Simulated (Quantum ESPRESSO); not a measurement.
# The band structure of KLuS₂

KLuS₂ in the trigonal space group R3̄m, with a = 3.949 Å and c = 21.871 Å. The bands below were computed with PBEsol in Quantum ESPRESSO (a plane-wave cutoff of 1252 eV). Dots are the computed points. Zero is the top of the valence band.

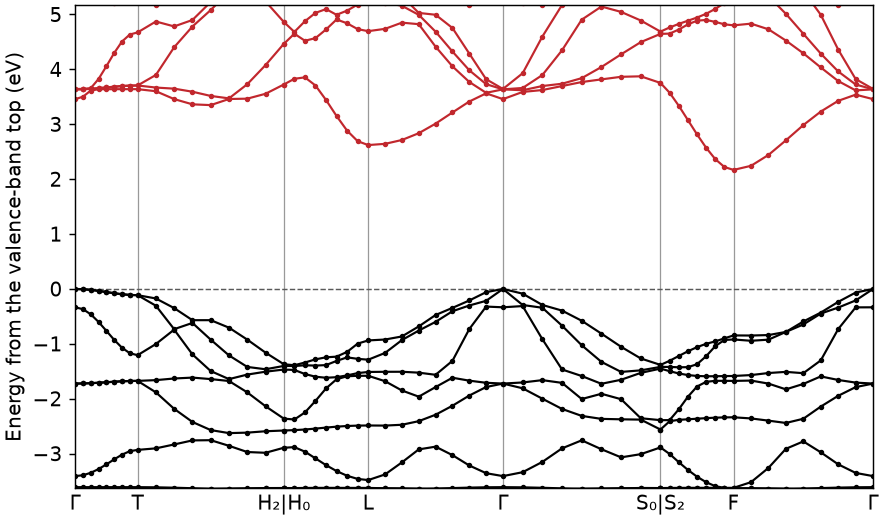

## Questions

1. Where on the path does the valence band peak?
2. Where does the lowest empty state lie?
3. Is the gap on this path direct, and how large is it?

## Answers

1. At Γ.
2. At F.
3. Indirect, 2.17 eV; the smallest vertical gap is 3.02 eV.

PBEsol as a rule gives too small a gap, so the measured one is probably larger.

Wall times in the study that this comes from, which may hold more runs than are used here (Quantum ESPRESSO's pw.x, PBEsol, KLuS2, 4 atoms, cutoff 92 Ry), all on 4 MPI ranks of Arm Neoverse V1, shared host:

| run | k-mesh | wall time |
| --- | --- | --- |
| SCF | 6×6×6 | 2.7 min |
| bands at fixed density | – | 86 s |

Each time is that of one step. Some steps read the files of earlier runs, which need not all be listed here.

[This study's Quantum ESPRESSO runs used version 7.5.]
